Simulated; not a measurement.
# VSCl₃: a few steps of dynamics

Aim: follow VSCl₃ for 50 steps with a Langevin thermostat (500 K) and see how far bonds stretch and how energy moves between motion and potential.

The runs use an electronic-structure code, Gaussian basis; r2SCAN/6-31G*.

### Step 1. Structure used throughout

The structure was relaxed beforehand with PBE0-D4 in a triple-zeta def2 set.

SMILES `[S]=[V]([Cl])([Cl])[Cl]`, 5 atoms, charge 0, spin multiplicity 1.

Atoms are counted from 1 here; the program's logs count them from 0.

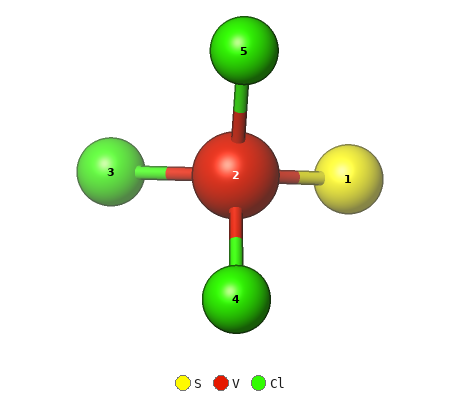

The geometry (sulfur yellow, vanadium red, chlorine green); atoms are numbered from 1 in the order of the file.

### Step 2. The run

Input file in.yaml:

```yaml
crystal:
  periodic: [false, false, false]
  atoms:
    - {symbol: S, position_ang: [-0.624209, -0.172056, 1.866007]}
    - {symbol: V, position_ang: [0.007014, -0.015463, 0.000590]}
    - {symbol: Cl, position_ang: [1.705037, -1.265288, -0.243819]}
    - {symbol: Cl, position_ang: [-1.557752, -0.631278, -1.294537]}
    - {symbol: Cl, position_ang: [0.519910, 2.010584, -0.369740]}
basis:
  gaussian: {orbitals: "6-31G*"}
hamiltonian: {xc: {name: r2SCAN}}
md: {timestep: 1 fs, n_steps: 50, ensemble: nvt_langevin, temperature: 500, initial_velocities: maxwell_boltzmann, friction: 0.01, seed: 869}
```

On the command line:

```sh
dft run in.yaml --threads 4 --pin off --events-out ev --progress --plain --max-ram 10444MiB
```

Output:

```text
Functional definition: r2SCAN
  name "r2SCAN"
  cite "Furness, Kaplan, Ning, Perdew & Sun, J. Phys. Chem. Lett. 11, 8208 (2020) doi:10.1021/acs.jpclett.0c02405"
  cite "Furness, Kaplan, Ning, Perdew & Sun, J. Phys. Chem. Lett. 11, 9248 (2020) doi:10.1021/acs.jpclett.0c03077"
  parent r2scan
  parameter k0 = 0.174
  parameter k1 = 0.065
  parameter a1 = 4.9479
  exchange = r2scan_x(k0 = k0, k1 = k1, a1 = a1)
  correlation = r2scan_c
1317 factors; their error is unknown
mean field evaluation 1: about -74087.5215 eV, gradient 2.9e1 eV
mean field evaluation 2: about -73939.5230 eV, gradient 3.1e2 eV
mean field evaluation 4: about -74089.1984 eV, gradient 6.7e0 eV
mean field evaluation 8: about -74089.2851 eV, gradient 2.8e-2 eV
mean field evaluation 16: about -74089.2365 eV, gradient 4.8e-5 eV
mean field -74089.23653081 eV, -2722.7292230190 hartree, gradient 4.8e-5 eV, S^2 0.000000; 0 other end points of the search recorded, 0 dependent functions left out
the calculation of the forces begins
reference -74089.23655260 eV, -2722.7292238200 hartree; 45, 45 occupied and 67, 67 virtual orbitals, 1317 factors
md step     0: t =     0.00 fs  T =   400.0 K  F+E_penalty+E_count = -74089.23653081 eV  E_kin = 0.258520 eV  (30 SCF iters)
these checks for a lower state are left out or cut short: starts, cluster_reference, orbital_swaps, neighbouring_geometries, increment
1317 factors; their error is unknown
mean field -74089.23613371 eV, -2722.7292084259 hartree, gradient 5.5e-6 eV, S^2 0.000000; 0 other end points of the search recorded, 0 dependent functions left out
the calculation of the forces begins
reference -74089.23615550 eV, -2722.7292092268 hartree; 45, 45 occupied and 67, 67 virtual orbitals, 1317 factors
md step     1: t =     1.00 fs  T =   374.9 K  F+E_penalty+E_count = -74089.23613371 eV  E_kin = 0.242299 eV  (37 SCF iters)
these checks for a lower state are left out or cut short: starts, cluster_reference, orbital_swaps, neighbouring_geometries, increment
1317 factors; their error is unknown
mean field -74089.23525201 eV, -2722.7291760239 hartree, gradient 5.6e-6 eV, S^2 0.000000; 0 other end points of the search recorded, 0 dependent functions left out
the calculation of the forces begins
reference -74089.23527380 eV, -2722.7291768248 hartree; 45, 45 occupied and 67, 67 virtual orbitals, 1317 factors
md step     2: t =     2.00 fs  T =   373.9 K  F+E_penalty+E_count = -74089.23525201 eV  E_kin = 0.241655 eV  (37 SCF iters)
[... from here on, the SCF cycles and remarks between the steps are left out ...]
md step     3: t =     3.00 fs  T =   387.5 K  F+E_penalty+E_count = -74089.23350620 eV  E_kin = 0.250455 eV  (37 SCF iters)
md step     4: t =     4.00 fs  T =   419.8 K  F+E_penalty+E_count = -74089.23101651 eV  E_kin = 0.271284 eV  (37 SCF iters)
md step     5: t =     5.00 fs  T =   420.5 K  F+E_penalty+E_count = -74089.22751621 eV  E_kin = 0.271762 eV  (37 SCF iters)
md step     6: t =     6.00 fs  T =   446.2 K  F+E_penalty+E_count = -74089.22302627 eV  E_kin = 0.288383 eV  (38 SCF iters)
md step     7: t =     7.00 fs  T =   466.5 K  F+E_penalty+E_count = -74089.21714750 eV  E_kin = 0.301502 eV  (37 SCF iters)
md step     8: t =     8.00 fs  T =   433.2 K  F+E_penalty+E_count = -74089.21019663 eV  E_kin = 0.279996 eV  (37 SCF iters)
md step     9: t =     9.00 fs  T =   374.9 K  F+E_penalty+E_count = -74089.20382759 eV  E_kin = 0.242309 eV  (37 SCF iters)
md step    10: t =    10.00 fs  T =   355.9 K  F+E_penalty+E_count = -74089.19821186 eV  E_kin = 0.229995 eV  (37 SCF iters)
md step    11: t =    11.00 fs  T =   393.2 K  F+E_penalty+E_count = -74089.19314313 eV  E_kin = 0.254120 eV  (37 SCF iters)
md step    12: t =    12.00 fs  T =   392.7 K  F+E_penalty+E_count = -74089.18846129 eV  E_kin = 0.253777 eV  (38 SCF iters)
md step    13: t =    13.00 fs  T =   435.1 K  F+E_penalty+E_count = -74089.18465546 eV  E_kin = 0.281207 eV  (37 SCF iters)
md step    14: t =    14.00 fs  T =   440.7 K  F+E_penalty+E_count = -74089.18237593 eV  E_kin = 0.284849 eV  (37 SCF iters)
md step    15: t =    15.00 fs  T =   459.4 K  F+E_penalty+E_count = -74089.18074900 eV  E_kin = 0.296916 eV  (37 SCF iters)
md step    16: t =    16.00 fs  T =   483.3 K  F+E_penalty+E_count = -74089.17948027 eV  E_kin = 0.312340 eV  (34 SCF iters)
md step    17: t =    17.00 fs  T =   529.7 K  F+E_penalty+E_count = -74089.17818019 eV  E_kin = 0.342368 eV  (38 SCF iters)
md step    18: t =    18.00 fs  T =   533.7 K  F+E_penalty+E_count = -74089.17634054 eV  E_kin = 0.344951 eV  (37 SCF iters)
md step    19: t =    19.00 fs  T =   600.3 K  F+E_penalty+E_count = -74089.17359058 eV  E_kin = 0.387958 eV  (37 SCF iters)
md step    20: t =    20.00 fs  T =   607.8 K  F+E_penalty+E_count = -74089.17051967 eV  E_kin = 0.392828 eV  (37 SCF iters)
md step    21: t =    21.00 fs  T =   559.9 K  F+E_penalty+E_count = -74089.16805952 eV  E_kin = 0.361845 eV  (37 SCF iters)
md step    22: t =    22.00 fs  T =   558.7 K  F+E_penalty+E_count = -74089.16534138 eV  E_kin = 0.361109 eV  (38 SCF iters)
md step    23: t =    23.00 fs  T =   602.9 K  F+E_penalty+E_count = -74089.16164966 eV  E_kin = 0.389641 eV  (38 SCF iters)
md step    24: t =    24.00 fs  T =   539.9 K  F+E_penalty+E_count = -74089.15751504 eV  E_kin = 0.348923 eV  (37 SCF iters)
md step    25: t =    25.00 fs  T =   572.8 K  F+E_penalty+E_count = -74089.15252040 eV  E_kin = 0.370182 eV  (37 SCF iters)
md step    26: t =    26.00 fs  T =   518.3 K  F+E_penalty+E_count = -74089.14629033 eV  E_kin = 0.334962 eV  (38 SCF iters)
md step    27: t =    27.00 fs  T =   464.6 K  F+E_penalty+E_count = -74089.13969309 eV  E_kin = 0.300296 eV  (38 SCF iters)
md step    28: t =    28.00 fs  T =   481.9 K  F+E_penalty+E_count = -74089.13249418 eV  E_kin = 0.311434 eV  (37 SCF iters)
md step    29: t =    29.00 fs  T =   477.3 K  F+E_penalty+E_count = -74089.12437681 eV  E_kin = 0.308477 eV  (37 SCF iters)
md step    30: t =    30.00 fs  T =   442.4 K  F+E_penalty+E_count = -74089.11594466 eV  E_kin = 0.285937 eV  (37 SCF iters)
md step    31: t =    31.00 fs  T =   469.1 K  F+E_penalty+E_count = -74089.10779114 eV  E_kin = 0.303149 eV  (37 SCF iters)
md step    32: t =    32.00 fs  T =   539.0 K  F+E_penalty+E_count = -74089.09960073 eV  E_kin = 0.348361 eV  (37 SCF iters)
md step    33: t =    33.00 fs  T =   482.4 K  F+E_penalty+E_count = -74089.09113725 eV  E_kin = 0.311743 eV  (37 SCF iters)
md step    34: t =    34.00 fs  T =   457.9 K  F+E_penalty+E_count = -74089.08239690 eV  E_kin = 0.295918 eV  (37 SCF iters)
md step    35: t =    35.00 fs  T =   366.9 K  F+E_penalty+E_count = -74089.07367781 eV  E_kin = 0.237133 eV  (35 SCF iters)
md step    36: t =    36.00 fs  T =   365.3 K  F+E_penalty+E_count = -74089.06492244 eV  E_kin = 0.236070 eV  (38 SCF iters)
md step    37: t =    37.00 fs  T =   332.4 K  F+E_penalty+E_count = -74089.05587651 eV  E_kin = 0.214860 eV  (38 SCF iters)
md step    38: t =    38.00 fs  T =   267.9 K  F+E_penalty+E_count = -74089.04773216 eV  E_kin = 0.173152 eV  (38 SCF iters)
md step    39: t =    39.00 fs  T =   255.5 K  F+E_penalty+E_count = -74089.03984606 eV  E_kin = 0.165139 eV  (29 SCF iters)
md step    40: t =    40.00 fs  T =   210.3 K  F+E_penalty+E_count = -74089.03190051 eV  E_kin = 0.135942 eV  (29 SCF iters)
md step    41: t =    41.00 fs  T =   178.8 K  F+E_penalty+E_count = -74089.02541554 eV  E_kin = 0.115588 eV  (29 SCF iters)
md step    42: t =    42.00 fs  T =   182.9 K  F+E_penalty+E_count = -74089.01989523 eV  E_kin = 0.118228 eV  (29 SCF iters)
md step    43: t =    43.00 fs  T =   191.5 K  F+E_penalty+E_count = -74089.01453315 eV  E_kin = 0.123770 eV  (30 SCF iters)
md step    44: t =    44.00 fs  T =   199.8 K  F+E_penalty+E_count = -74089.00871719 eV  E_kin = 0.129105 eV  (29 SCF iters)
md step    45: t =    45.00 fs  T =   166.6 K  F+E_penalty+E_count = -74089.00249686 eV  E_kin = 0.107659 eV  (30 SCF iters)
md step    46: t =    46.00 fs  T =   167.8 K  F+E_penalty+E_count = -74088.99669153 eV  E_kin = 0.108478 eV  (29 SCF iters)
md step    47: t =    47.00 fs  T =   195.1 K  F+E_penalty+E_count = -74088.99130637 eV  E_kin = 0.126068 eV  (29 SCF iters)
md step    48: t =    48.00 fs  T =   181.0 K  F+E_penalty+E_count = -74088.98649811 eV  E_kin = 0.116965 eV  (29 SCF iters)
md step    49: t =    49.00 fs  T =   157.5 K  F+E_penalty+E_count = -74088.98321358 eV  E_kin = 0.101778 eV  (29 SCF iters)
these checks for a lower state are left out or cut short: starts, cluster_reference, orbital_swaps, neighbouring_geometries, increment
1317 factors; their error is unknown
mean field -74088.98204796 eV, -2722.7198709468 hartree, gradient 2.6e-5 eV, S^2 0.000000; 0 other end points of the search recorded, 0 dependent functions left out
the calculation of the forces begins
reference -74088.98206965 eV, -2722.7198717438 hartree; 45, 45 occupied and 67, 67 virtual orbitals, 1317 factors
1317 factors; their error is unknown
mean field evaluation 416: about -74088.9820 eV, gradient 2.2e-1 eV
mean field -74088.98204796 eV, -2722.7198709468 hartree, gradient 2.6e-5 eV, S^2 0.000000; 1 other end points of the search recorded, 0 dependent functions left out
the calculation of the forces begins
reference -74088.98206965 eV, -2722.7198717438 hartree; 45, 45 occupied and 67, 67 virtual orbitals, 1317 factors
md step    50: t =    50.00 fs  T =   169.9 K  F+E_penalty+E_count = -74088.98204796 eV  E_kin = 0.109832 eV  (36 SCF iters)
Total energy: -74088.98206965 eV, -2722.7198717438 hartree
Atom 0 at    -0.595226    -0.122430     1.939507 Å, force    -0.095340     0.505627     0.020299 eV/Å
Atom 1 at    -0.087162     0.125442     0.025463 Å, force    -0.305515     0.896165    -0.639378 eV/Å
Atom 2 at     1.519891    -1.164466    -0.228207 Å, force     0.778168    -0.640532    -0.273577 eV/Å
Atom 3 at    -1.713802    -0.669913    -1.177132 Å, force     0.419303     0.408113     0.271889 eV/Å
Atom 4 at     0.733130     2.128551    -0.603585 Å, force    -0.796617    -1.169373     0.620767 eV/Å
Dipole moment:    -0.008878    -0.120805     0.097380 e Å
```

Wall time 70 s (4 threads of AMD EPYC 9R45, shared host).

### Step 3. Frames and traces

Every 4 steps, with energies from the start:

```csv
time (fs),T (K),potential (meV),V2–Cl5 (Å)
0.0,400,0.0,2.123
4.0,420,5.5,2.126
8.0,433,26.3,2.128
12.0,393,48.1,2.128
16.0,483,57.1,2.129
20.0,608,66.0,2.136
24.0,540,79.0,2.152
28.0,482,104.0,2.168
32.0,539,136.9,2.184
36.0,365,171.6,2.203
40.0,210,204.6,2.218
44.0,200,227.8,2.236
48.0,181,250.0,2.250
```

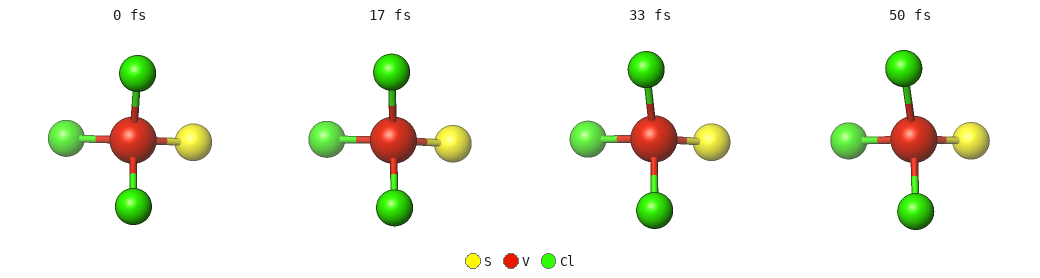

Four frames; sticks are those of the first frame.

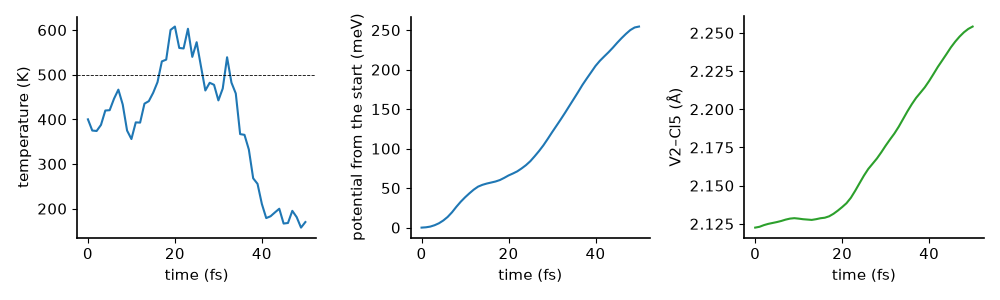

Temperature (the set value dashed), potential energy and the bond that swings most.

Positions (Å) and forces (eV/Å) at 50.0 fs:

```xyz
5

S    -0.595   -0.122    1.940   -0.095    0.506    0.020
V    -0.087    0.125    0.025   -0.306    0.896   -0.639
Cl    1.520   -1.164   -0.228    0.778   -0.641   -0.274
Cl   -1.714   -0.670   -1.177    0.419    0.408    0.272
Cl    0.733    2.129   -0.604   -0.797   -1.169    0.621
```

### Step 4. Summary of results

| quantity | value |
| --- | --- |
| length | 50 steps of 1.0 fs |
| temperature, first and last frame | 400, 170 K |
| temperature, second half | mean 327 K, from 157 to 573 K |
| swing of the potential | 254 meV |
| range of V2–Cl5 | 2.123 to 2.254 Å |

In words: The temperature starts at 400 K and ranges from 157 to 608 K; in so small a system it swings widely. The first value differs from the one set because the log counts other degrees of freedom than the draw of velocities did. V2–Cl5 swings most, by 0.13 Å; no bond breaks. A run of 50 fs gives no averages.
